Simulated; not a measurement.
# Angle-resolved view of monolayer T-CdI2, strain -1 %, part 2 of 2

Wanted: the bands by layer, the work function or ionisation potential, and valence spectra of monolayer T-CdI2, strain -1 %. Spin–orbit coupling is left out of the bands unless a step names it.

DFT, PBEsol, plane-wave PAW, scalar-relativistic; PAW set soft_1.

So far, gap on the k-mesh (eV): step 2 (relaxation) 2.45.

## Step 3: Bands by layer

The main run: bands along the zone's path, the projected DOS and the planar potential.

input.yaml reads:

```yaml
crystal:
  lattice:
    - [4.2015600002, 0.0, 0.0]
    - [-2.1007800001, 3.6386576957, 0.0]
    - [0.0, 0.0, 18.4185256]
  atoms:
    - { symbol: I, position: [0.3333333333, 0.6666666667, 0.5923953702] }
    - { symbol: Cd, position: [0.0, 0.0, 0.5] }
    - { symbol: I, position: [0.6666666667, 0.3333333333, 0.4076046298] }
kpoints:
  mp_grid: { grid: [6, 6, 1] }
scf:
  occupations: { method: fermi_dirac, width: 0.02 }
  n_extra_bands: 8
hamiltonian:
  xc: pbesol
  pseudopotentials: { kind: paw, paw: { folder: soft_1 }, xc_functional: pbe }
output:
  forces: true
  write_potential: true
  volumetric_format: []
  dos:
    projected: true
    de: 0.05
    e_range: [-30, 12]
    method: { smearing: { sigma: 0.12, scheme: gaussian } }
  eigenstates:
    kpoints:
      - [0.33333333, 0.33333333, 0.0]
      - [0.31666667, 0.31666667, 0.0]
      - [0.3, 0.3, 0.0]
      - [0.28333333, 0.28333333, 0.0]
      - [0.26666667, 0.26666667, 0.0]
      - [0.25, 0.25, 0.0]
      # [... 40 more points ...]
      - [0.36666667, 0.26666667, 0.0]
      - [0.35, 0.3, 0.0]
    e_range: [-8.0, 6.0]
    unfold:
      supercell_matrix: [[1, 0, 0], [0, 1, 0], [0, 0, 1]]
      layers:
        axis: 3
        edges: [0.190432, 0.430703, 0.467424, 0.532576, 0.569296, 0.809568]
```

Launch:

```console
> dft run input.yaml --threads 4 --pin off --max-ram 11264MiB --backend cpu --events-out ev --progress --plain --runs-dir out
```

Numbers of over 12 decimals in the logs are rounded to 6 here.

Log:

```text
[...]
Crystal: 3 atoms, lattice volume = 281.583 Å³
Basis set: ecut = 420 eV, 5419 PW (Γ), exchange–correlation on 60×60×250 points (8 copies of the dense FFT grid, shifted against one another)
Bands: 35, of which v1, the nominal top of the filled ones, is band 27 counted from 1 (26 counted from 0)
Symmetry: 12 space group operations
[...]
k-points: 7 of 36
[...]
SCF iter   8: F=-23050.554390 eV  HF=-23050.554390 eV  |F-HF|=1.22e-8  |Δ(HF+E_count)|=   5.23e-8  Δρ=1.48e-6  dr2=6.75e-9  ethr=1.85e-10  ⟨swp⟩=17.7  Hψ=1975  notcnv=0
SCF 1 converged in 8 iterations: F = -23050.554390 eV  dr2 = 6.75e-9
[...]
NSCF: frozen V_eff on 48 k-points
[...]
SCF converged after 8 iterations
Free energy (F): -23050.554390 eV
[...]
Internal energy: -23050.554390 eV  (E = F + TS)
E sigma→0 (E₀):  -23050.554390 eV
Fermi energy:    -0.302309 eV
[...]
--- Forces (eV/Å), atoms counted from 1 ---
  atom   1  I      0.00000000    -0.00000000     0.04803641
  atom   2  Cd    -0.00000000     0.00000000     0.00000000
  atom   3  I      0.00000000     0.00000000    -0.04803641
  max |Σ_I F_I| component: 1.85e-17 eV/Å
--- Band table (eV; the first three rows and the last of 7) ---
  k-point 0: bands = [... 23 lower, -1.8508, -1.8508, -1.5303, -1.5303, 1.4195, 2.8771, 4.3992, 4.4616, ... 4 higher]
  k-point 1: bands = [... 23 lower, -2.3603, -2.2586, -2.2041, -1.5533, 1.9357, 3.5404, 4.2582, 4.6248, ... 4 higher]
  k-point 2: bands = [... 23 lower, -3.1163, -2.7360, -2.0970, -1.6850, 1.3622, 3.5995, 4.5997, 5.3737, ... 4 higher]
  k-point 6: bands = [... 23 lower, -4.0094, -3.7110, -2.1852, -2.1852, 1.6229, 4.5670, 4.5670, 6.1238, ... 4 higher]
```

The job ended after 3 s (4 threads of Intel Xeon 6975P-C (Granite Rapids), shared host; peak memory 0.71 GiB).

In the SCF lines HF is the Harris–Foulkes energy and dr2 the Hartree energy of the density residual, in eV; the loop may stop once dr2 is under the threshold and the program's other checks hold. Hψ counts applications of the Hamiltonian.

This step gave:

```yaml
free_energy: -23050.5544 eV
zero_of_energy: valence-band maximum
share_of_occupied_states_in_no_projected_shell: 0.0097 of the occupied states in the window
ionisation_potential_upper_face: 6.260 eV
ionisation_potential_lower_face: 6.260 eV
```

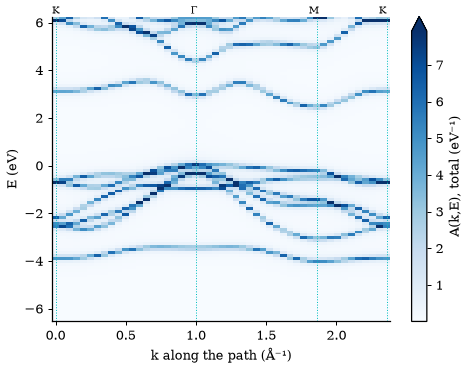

A(k,E), total over k along the path and E. Zero: valence-band maximum.

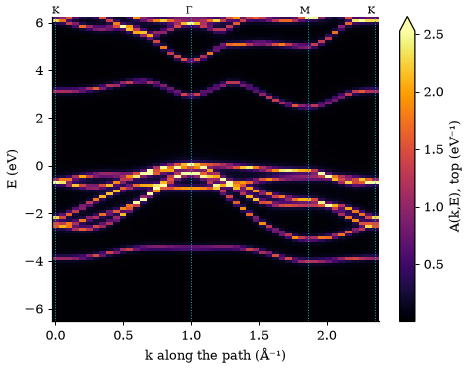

A(k,E), top over k along the path and E. Zero: valence-band maximum.

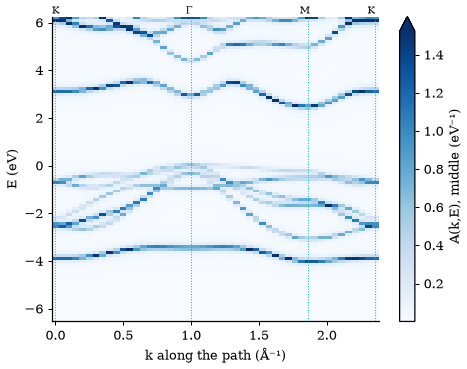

A(k,E), middle over k along the path and E. Zero: valence-band maximum.

Peaks of A(k,E) at the labelled points: for each region the eleven nearest the zero at most, each over 6 % of that point's highest, and the highest may be left out; weight and spread sum the levels within three half widths or 0.3 eV, so near peaks share levels. Peaks of the spectral function, the first 40 of 66 rows:

```csv
point,weight on,E (eV),A (1/eV),weight near the peak,rms spread of levels (eV)
K,total,-3.85,6.21,1,0
K,total,-2.47,12.68,3,0.141
K,total,-2.17,6.53,1,0
K,total,-0.65,12.71,2,0
K,total,3.15,6.307,1,0
K,total,6.09,12.31,2,0
K,top,-3.85,1.365,0.219,0
K,top,-2.47,3.603,0.928,0.146
K,top,-2.17,2.339,0.362,0
K,top,-0.65,4.067,0.64,0
K,top,3.15,1.695,0.269,0
K,top,6.09,3.011,0.489,0
K,middle,-3.85,1.541,0.249,0
K,middle,-2.47,2.395,0.415,0.081
K,middle,-2.19,0.275,0.415,0.081
K,middle,-0.65,1.68,0.264,0
K,middle,3.15,1.741,0.276,0
K,middle,6.09,4.022,0.654,0
Γ,total,-3.45,6.342,1,0
Γ,total,-0.93,6.348,1,0
Γ,total,-0.31,12.74,2,0
Γ,total,0.01,12.72,2,0
Γ,total,2.95,6.38,1,0
Γ,total,4.41,6.401,1,0
Γ,total,5.97,9.553,4,0.154
Γ,top,-3.45,1.513,0.238,0
Γ,top,-0.93,1.919,0.301,0
Γ,top,-0.31,4.544,0.714,0
Γ,top,0.01,4.542,0.714,0
Γ,top,2.95,1.475,0.231,0
Γ,top,4.41,1.73,0.27,0
Γ,top,5.99,2.878,0.915,0.146
Γ,middle,-3.45,1.799,0.284,0
Γ,middle,-0.93,0.681,0.108,0
Γ,middle,-0.31,0.681,0.105,0
Γ,middle,0.01,1.081,0.171,0
Γ,middle,2.95,1.358,0.213,0
Γ,middle,4.41,0.824,0.129,0
Γ,middle,5.99,0.433,0.746,0.086
M,total,-3.99,6.39,1,0
```

The DOS has structure finer than the step of the table below, so its rows give means over 1 eV, whole bins alone (the curve runs from -13.9 to 7.35 eV). Peaks (eV: height): total -11.4: 10.9, -7.3: 29.6, -0.6: 8.49, 7.0: 8.78; I 5p -2.7: 2.73, -2.0: 3.80, -1.6: 4.73, -0.6: 8.14; Cd 4d -7.3: 28.8; I 5s -11.4: 10.4; Cd 5s -3.8: 1.48, 2.5: 0.407, 3.0: 1.92, 3.5: 1.45.

* holds the states left over by the projection beside any projected weight of its own. Table of DOS by E, zero at the valence-band maximum; means over each step; values in states/eV/cell:

```csv
E (eV),total,I 5p,Cd 4d,I 5s,Cd 5s,Cd 5p*
-13,0,0,0,1.2e-5,2.6e-6,0
-12,2.42,0.0175,0.0484,2.22,0.124,0.00372
-11,1.58,0.00653,0.0556,1.51,0.00953,0.00302
-10,0,0,0,0,0,0
-9,0,0,0,0,0,0
-8,2.02,0.0518,1.96,0.00843,0.00101,0.00218
-7,7.98,0.129,7.75,0.0896,0.00530,0.00593
-6,0,0,0,0,0,0
-5,0,0,0,0,0,0
-4,1.61,0.943,0.0222,0.0637,0.568,0.00998
-3,1.57,1.36,0.0145,0.0383,0.113,0.0463
-2,2.70,2.55,0.0224,0.00677,0.0113,0.101
-1,4.02,3.85,0.0672,0.00595,0.0120,0.0793
0,2.11,2.05,0.0545,3.3e-4,9.3e-4,0.0103
1,0,0,0,0,0,0
2,0.111,0.0393,2.0e-4,0.00108,0.0612,0.00948
3,1.65,0.627,0.00138,0.0324,0.831,0.158
4,0.282,0.0917,1.3e-4,0.00970,0.118,0.0634
5,0.855,0.0227,5.0e-5,0.00297,0.0235,0.805
6,4.13,0.102,5.5e-4,0.00318,0.0282,4.00
```

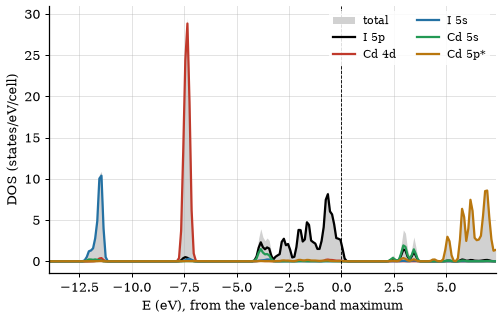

DOS, plotted against E.

This run's widths, added to any smearing of the DOS itself: Gaussian 0.1 eV, Lorentzian 0.05 eV. The intensity by binding energy, zero at the valence-band maximum; values in % of the maximum within 13 eV:

```
binding energy (eV)  21.2 eV  100 eV  1486.7 eV  5950 eV
                  0     18.9    4.39       2.70     9.53
                  2     31.6    7.20       4.35     16.0
                  4     10.4    3.21       1.96     7.74
                  6    0.227   0.191      0.183    0.214
                  8     1.04    1.03       1.02     1.05
                 10   0.0587   0.101     0.0700    0.166
                 12        -    5.31       2.18     11.8
```

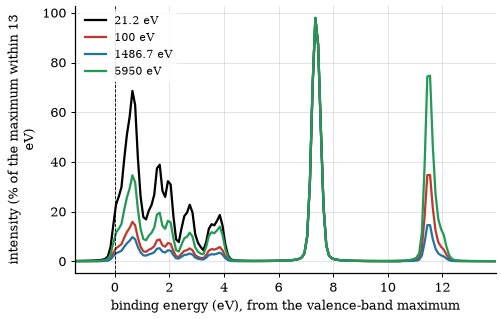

Intensity, plotted against binding energy.

Maxima picked by a test of local sharpness, so broad peaks and shoulders can be missing; peaks within 0.45 eV of a curve's cut are left out. Valence peaks, by row:

| photon energy (eV) | binding energy (eV) | height (% of the maximum within 13 eV) | main shell | its share (%) |
| --- | --- | --- | --- | --- |
| 21.2 | 7.372 | 100 | Cd 4d | 96.2 |
| 21.2 | 3.822 | 18.65 | I 5p | 98.61 |
| 21.2 | 3.522 | 15.02 | I 5p | 98.87 |
| 21.2 | 2.772 | 23.38 | I 5p | 99.33 |
| 21.2 | 1.972 | 33.74 | I 5p | 99.26 |
| 21.2 | 1.622 | 40.9 | I 5p | 99.49 |
| 21.2 | 0.672 | 70.23 | I 5p | 98.89 |
| 100 | 11.47 | 37.6 | I 5s | 96.08 |
| 100 | 7.372 | 100 | Cd 4d | 98.35 |
| 100 | 3.822 | 5.778 | I 5p | 70.76 |
| 100 | 2.772 | 5.332 | I 5p | 96.81 |
| 100 | 1.972 | 7.691 | I 5p | 96.79 |
| 100 | 1.622 | 9.244 | I 5p | 97.83 |
| 100 | 0.672 | 16.24 | I 5p | 95.03 |
| 1487 | 11.47 | 15.79 | I 5s | 90.99 |
| 1487 | 7.372 | 100 | Cd 4d | 99.17 |
| 1487 | 1.972 | 4.647 | I 5p | 95.28 |
| 1487 | 1.622 | 5.552 | I 5p | 96.9 |
| 1487 | 0.672 | 9.966 | I 5p | 92.13 |
| 5950 | 11.47 | 80.68 | I 5s | 97.84 |
| 5950 | 7.372 | 100 | Cd 4d | 96.32 |
| 5950 | 3.822 | 14.04 | I 5p | 65.16 |
| 5950 | 3.522 | 11.77 | I 5p | 62.74 |
| 5950 | 2.772 | 11.84 | I 5p | 97.56 |
| 5950 | 1.972 | 17.08 | I 5p | 97.52 |
| 5950 | 1.622 | 20.59 | I 5p | 98.28 |
| 5950 | 0.672 | 35.47 | I 5p | 97.37 |

From the valence-band maximum. Planar mean, electrostatic potential against z:

```
z (Å)  planar mean, electrostatic potential (eV)
    0                                       6.26
    1                                       6.26
    2                                       6.26
    3                                       6.26
    4                                       6.26
    5                                       6.23
    6                                       5.65
    7                                      -2.47
    8                                      -3.87
    9                                      -2.79
   10                                      -1.69
   11                                      -3.68
   12                                       4.12
   13                                       6.15
   14                                       6.25
   15                                       6.26
   16                                       6.26
   17                                       6.26
   18                                       6.26
```

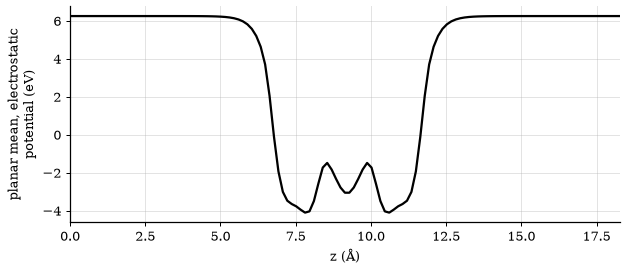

Planar mean, electrostatic potential, plotted against z.

Sums over each group's atoms; left-over states aren't shared out by site. Site centres, by row:

```
  group  element  shell  occupied states  centre of occupied part (eV)  centre up to the window's top (eV)
layer 1        I     5s            1.972                        -11.23                              -11.04
layer 1        I     5p            5.478                        -1.622                              -1.194
layer 2       Cd     5s           0.8454                        -4.973                             -0.3689
layer 2       Cd     4d            9.992                         -7.31                              -7.306
layer 3        I     5s            1.972                        -11.23                              -11.04
layer 3        I     5p            5.478                        -1.622                              -1.194
```

Table of broadened DOS, unweighted empty DOS by E, zero at the valence-band maximum; read off at these points:

```csv
E (eV),"broadened DOS, unweighted empty DOS (states/eV/cell)"
1.5,8.2e-5
2.0,0.0460
2.5,0.541
3.0,2.07
3.5,1.34
4.0,0.102
4.5,0.160
5.0,1.32
5.5,1.77
6.0,4.70
6.5,4.14
```

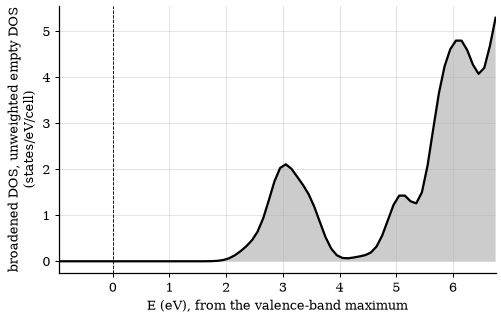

Broadened DOS, unweighted empty DOS against E.

Recipe: projected DOS times atomic cross section and asymmetry factor (unpolarised light, 54.7° from the beam), occupied states only, Fermi edge at 20 K, a Lorentzian width of 0.05 eV growing by 0 eV per eV of binding energy, and a resolution of 0.1 eV. Each atom is damped by exp[−depth/(λ cos θ)], θ = 75° from the normal, λ from the universal curve. Curves are cut 10 eV under the photon energy, above any shell that the free atom's threshold puts out of reach, or at the lower edge of the window: 10.5 eV at 21.2 eV, 14 eV at 100 eV, 14 eV at 1486.7 eV and 14 eV at 5950 eV. A star in tables and legends marks shells that hold the states left over by the projection (1.0 % of the filled ones), a stand-in for orbitals that the files don't project on. Matrix elements of the solid and inelastic losses aren't modelled, nor non-dipole terms, which matter above 3 keV.

Share of each shell in the spectrum's area (%), by photon energy:

```csv
shell,21.2 eV,100 eV,1486.7 eV,5950 eV
I 5s,0.0,19.8,10.3,26.9
I 5p,72.6,28.9,22.4,40.2
Cd 5s,0.0,1.0,0.8,2.1
Cd 4d,27.3,50.4,66.4,30.7
```

Cross sections used, in Mb an electron:

```csv
shell,21.2 eV,100 eV,1486.7 eV,5950 eV
I 5s,-,0.046,9.6e-4,7.1e-5
I 5p,1.9,0.024,7.5e-4,3.8e-5
Cd 5s,0.0084,0.020,3.6e-4,2.6e-5
Cd 4d,0.96,0.086,0.0026,3.2e-5
```

Regions along c: top from 10.5 to 14.9 Å, middle from 8.6 to 9.8 Å.

States with weight above 0.08 nearest the zero at K of the zone, within the window kept, -4.0 to 6.2 eV (levels that the program groups as degenerate share a row):

```
E (eV)  weight, total  weight, top  weight, middle
 -3.86           1.00         0.22            0.25
 -2.48           2.00         0.57            0.38
 -2.18           1.00         0.36            0.03
 -0.66           2.00         0.64            0.26
  3.15           1.00         0.27            0.28
  6.10           2.00         0.49            0.65
```

States with weight above 0.08 nearest the zero at Γ of the zone, within the window kept, -4.0 to 6.2 eV (levels that the program groups as degenerate share a row):

```
E (eV)  weight, total  weight, top  weight, middle
 -3.46           1.00         0.24            0.28
 -0.94           1.00         0.30            0.11
 -0.32           2.00         0.71            0.10
  0.00           2.00         0.71            0.17
  2.95           1.00         0.23            0.21
  4.41           1.00         0.27            0.13
  5.93           1.00         0.23            0.03
  5.99           1.00         0.34            0.03
```

States with weight above 0.08 nearest the zero at M of the zone, within the window kept, -4.0 to 6.2 eV (levels that the program groups as degenerate share a row):

| E (eV) | weight, total | weight, top | weight, middle |
| --- | --- | --- | --- |
| -3.99 | 1.00 | 0.23 | 0.25 |
| -3.08 | 1.00 | 0.31 | 0.13 |
| -1.64 | 1.00 | 0.30 | 0.17 |
| -1.43 | 1.00 | 0.31 | 0.11 |
| -0.50 | 1.00 | 0.29 | 0.16 |
| -0.23 | 1.00 | 0.38 | 0.06 |
| 2.45 | 1.00 | 0.24 | 0.28 |
| 5.01 | 1.00 | 0.28 | 0.15 |
| 6.20 | 1.00 | 0.30 | 0.19 |
| 6.23 | 1.00 | 0.33 | 0.15 |

The largest force component on a free atom is 0.048 eV/Å, a little over the usual target of 0.03 eV/Å.

## Step 4: Summary of results

```
ionisation potential          : 6.26 eV
electron affinity (Kohn–Sham) : 3.81 eV
```

In words: The valence top of monolayer T-CdI2, strain -1 % lies 6.26 eV below the vacuum and the lowest empty level 3.81 eV. The gap on the path is indirect, from a point between Γ and M to M. At 21.2 eV the valence spectrum has its highest listed peaks within 10.1 eV at 0.7 eV (I 5p), 1.6 eV (I 5p), 2.0 eV (I 5p) and 7.4 eV (Cd 4d). At 1486.7 eV the valence spectrum has its highest listed peak within 13 eV at 7.4 eV (Cd 4d). The shell named is the one with most of the intensity, cross sections included, not always the one with most states there. In the main run, from 1486.7 eV towards hard X-rays the I 5s share grows by 17 points, as its cross section falls more slowly with photon energy than those of the shells it gains on. The strain counts from the parent's lattice, not from this functional's own. Semilocal functionals put filled localised shells such as Cd 4d too near the top of the filled states. Spin–orbit coupling is left out, which matters for the heavy atoms here. The affinity uses the Kohn–Sham gap, which is too small, so the true affinity is lower and the true ionisation potential usually higher.

[Logs are printed without paths, hosts, clocks, repeated set-up lines and the standing remarks that a program may print on its own settings, such as how far it seeks lower states.]

[Hosts, paths, dates, database ids (printed as entryN), source tags and the programs' standing remarks are cut or masked in the printed files.]

[Maps of the electrostatic potential energy from the program leave out the sawtooth potential of an applied field or a dipole correction, so their vacuum need not be flat; work functions include it.]
